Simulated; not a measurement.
# Two sublattices by hand: the ordering temperature of MnBiO3

Given the couplings of MnBiO3, at what temperature do the two kinds of site order in mean field, and which carries the larger order?

Main program and level: unnamed code; PBEsol with U = 4 eV on Mn d; plane-wave spin-polarised DFT, collinear, default PAW files, exchange couplings from one run's states.

**Measured values to reproduce.**

For BiMnO3, monoclinic distorted perovskite (single crystal extracted from high-pressure-grown mosaic), “Optical study of the vibrational and dielectric properties of BiMnO3” (2016, arxiv:1602.03656) gives, by magnetization, FC and ZFC: ordering temperature (Curie temperature) 100 K.

In doubt: couplings from runs with rigid moments are approximate, which bears on exchange couplings and what follows from them.

## 1. The structure

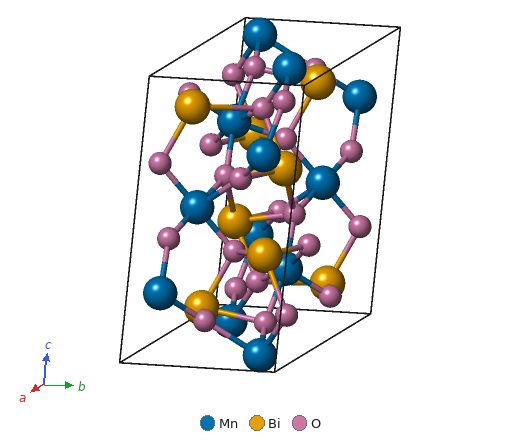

Start, viewed slightly off an axis; manganese blue, bismuth orange, oxygen pink. This picture shows the conventional cell, with its axes. Some periodic images of atoms are drawn too.

## 2. The couplings

input.yaml reads:

```yaml
crystal:
  lattice:
    - [4.7565, -2.79705, 0.0]
    - [4.7565, 2.79705, 0.0]
    - [-3.4237270753, 0.0, 9.2208995718]
  atoms:
    - { symbol: Mn, position: [0.2144, 0.7856, 0.25], spin: 3.4 }
    - { symbol: Mn, position: [0.7856, 0.2144, 0.75], spin: 3.4 }
    - { symbol: Mn, position: [0.0, 0.5, 0.5], spin: 3.4 }
    - { symbol: Mn, position: [0.5, 0.0, 0.0], spin: 3.4 }
    - { symbol: Bi, position: [0.64497, 0.08343, 0.37326] }
    - { symbol: Bi, position: [0.91657, 0.35503, 0.12674] }
    - { symbol: Bi, position: [0.35503, 0.91657, 0.62674] }
    - { symbol: Bi, position: [0.08343, 0.64497, 0.87326] }
    - { symbol: O, position: [0.9227, 0.2737, 0.581] }
    - { symbol: O, position: [0.7263, 0.0773, 0.919] }
    - { symbol: O, position: [0.0773, 0.7263, 0.419] }
    - { symbol: O, position: [0.2737, 0.9227, 0.081] }
    - { symbol: O, position: [0.1, 0.188, 0.332] }
    - { symbol: O, position: [0.812, 0.9, 0.168] }
    - { symbol: O, position: [0.9, 0.812, 0.668] }
    - { symbol: O, position: [0.188, 0.1, 0.832] }
    - { symbol: O, position: [0.5799, 0.7151, 0.369] }
    - { symbol: O, position: [0.2849, 0.4201, 0.131] }
    - { symbol: O, position: [0.4201, 0.2849, 0.631] }
    - { symbol: O, position: [0.7151, 0.5799, 0.869] }
magnetization:
  spin_polarized: true
kpoints:
  mp_grid: { grid: [8, 8, 4] }
  band_path:
    path:
      - [0.0, 0.0, 0.0]
      - [0.5, 0.0, 0.0]
      - [0.5, 0.5, 0.0]
      - [0.0, 0.0, 0.0]
      - [0.0, 0.0, 0.5]
      - [0.5, 0.5, 0.5]
      - [0.0, 0.5, 0.0]
    npoints: 11
hamiltonian:
  xc: pbesol
  hubbard:
    sites: [{ species: Mn, l: d, u_eff: 4.0, starting_ns: occupation_matrices }]
scf:
  occupations: { method: fermi_dirac, width: 0.02 }
  lower_state_search: "off"
output:
  write_bands: true
  eigenstates:
    nscf_kmesh: { grid: [8, 8, 4] }
    top_band: c144
    exchange_couplings: { magnetic: [{ species: Mn }] }
checkpoint:
  read: ground.run
```

Launch:

```
dft run input.yaml --threads 32 --pin off --max-ram 143360MiB --backend cuda --events-out ev --progress --plain --runs-dir out
```

Numbers of over 12 decimals in the logs are rounded to 6 here.

The program printed:

```text
Warning: checkpoint.read: this deck types DFT+U occupations (hamiltonian.hubbard.sites[].starting_ns) that are not shown to be those of the saved run. The run lays them and its moments on the saved charge alone, without the saved matrices and orbitals. Where it can, it adopts starting moments for atoms that the deck gives none. It can end on another state than the saved one. A deck that types no starting_ns takes the saved state as far as its other differences allow
[...]
k-point 77 ↓: bands = ["-65.4144", "-65.4144", "-65.3835", "-65.3835", "-34.6761", "-34.6761", "-34.5578", "-34.5578", "-34.5524", "-34.5524", "-34.4497", "-34.4497", "-33.8882", "-33.8882", "-33.8260", "-33.8260", "-10.9745", "-10.9745", "-10.9373", "-10.9373", "-10.9240", "-10.9240", "-10.9122", "-10.9122", "-10.8647", "-10.8647", "-10.8320", "-10.8320", "-10.8215", "-10.8215", "-10.8033", "-10.8033", "-10.7834", [...]
Occupation matrices written to <dir>
[key lines of the parts left out:]
SCF converged after 14 iterations
```

The job ended after 74 s (1 × NVIDIA GB200 with 32 threads of Arm Neoverse V2, shared host; peak memory 8.6 GiB).

This run about the ferromagnetic state, at constrained moments, gave the couplings below, with E = −Σ J_ij e_i·e_j over ordered pairs of unit vectors. The magnetic atoms fall into two kinds: Mn(A) (Mn1 and Mn2) and Mn(B) (Mn3 and Mn4). For one atom of each kind the table lists the shells whose term z × |J| reaches 10 % of the larger total from either end (a cut chosen so that the result stays within 4 % of the full sum); s is +1 for parallel and −1 for opposed moments in this state.

| from | to | distance (Å) | z | s | J (meV) | z s J (meV) |
| --- | --- | --- | --- | --- | --- | --- |
| Mn(A) | Mn(B) | 3.79 | 2 | +1 | 5.2 | 10.4 |
| Mn(A) | Mn(B) | 3.98 | 2 | +1 | 11.1 | 22.2 |
| Mn(A) | Mn(B) | 4.08 | 2 | +1 | 10.6 | 21.2 |
| Mn(B) | Mn(A) | 3.79 | 2 | +1 | 5.2 | 10.4 |
| Mn(B) | Mn(A) | 3.98 | 2 | +1 | 11.1 | 22.2 |
| Mn(B) | Mn(A) | 4.08 | 2 | +1 | 10.6 | 21.2 |

## 3. The molecular fields

Let m_A and m_B be the thermal means along each atom's own direction. Each pair counts twice, so an atom of kind a feels h_a = 2 Σ_b M_ab m_b, with M_ab the sum of z s J from a to the atoms of kind b. For classical unit spins m_a ≈ h_a/(3 k_BT) near the transition, so order sets in where k_BT = (2/3) λ, with λ the largest eigenvalue of M.

| M (meV) | to Mn(A) | to Mn(B) |
| --- | --- | --- |
| from Mn(A) | 0 | 53.8 |
| from Mn(B) | 53.8 | 0 |

λ = (M_AA + M_BB)/2 + √[((M_AA − M_BB)/2)² + M_AB M_BA] = 0 + √[(0)² + 2894] = 53.8 meV, so T = 2 × 53.8 / (3 × 0.08617) = 416 K. The program, with all shells, gives 431 K.

## 4. Outcome

| Item | Value |
| --- | --- |
| largest eigenvalue of M | 53.8 meV |
| mean-field temperature by hand | 416 K |
| mean-field temperature of the program | 431 K |

**Reading.** The 2 × 2 matrix gives a mean-field temperature of 416 K, 3.4 % from the program's value. The eigenvector has m_B/m_A = 1: just below the transition both kinds order alike. With fluctuations the other estimates are 283 K by Tyablikov. Possible causes of the miss against experiment: the U used is a customary value (see the range over U).

To bear in mind: The temperatures are classical; the common factor (S+1)/S = 1.5 would raise each of them and widen every miss. In sibling runs with other settings (the Hubbard U, the kind of rotation, the functional and Hund's J; 1 of 7 at rigid moments) the mean-field temperature, where this order stays the lowest by its couplings, runs from 334 to 499 K; it is not, or not firmly, in 1 (U = 0). This exercise is set only for crystals whose listed pairs give the program's mean-field value within 4 %, so that agreement is no test of the method. Temperatures are for classical spins of fixed length. The cell is a database entry; whether it is the phase that this substance takes at low temperature was not checked, so the results belong to this structure alone. The program's own search for lower states was off in the run that this rests on.

Computed beside measured:

| quantity | measured | mean field, by hand | Tyablikov |
| --- | --- | --- | --- |
| ordering temperature (K) | 100 | 416 (+316.2 %) | 283 (+183.2 %) |

Measured values from arxiv:1602.03656 (2016).

**Verdict.** For the ordering temperature, of the levels listed nearest comes Tyablikov (+183.2 %) and farthest mean field, by hand (+316.2 %). No cell relaxation is part of this session.

[Logs and program files are shortened in this print: banners, set-up blocks, solver, clock and traceback lines can be left out without a mark of their own.]

[Logs are printed without paths, hosts, clocks, repeated set-up lines and the standing remarks that a program may print on its own settings, such as how far it seeks lower states.]

[Hosts, paths, dates, database ids (printed as entryN), source tags and the programs' standing remarks are cut or masked in the printed files.]

[Where a cell is said to come from a database of computed structures, the database is the Materials Project.]
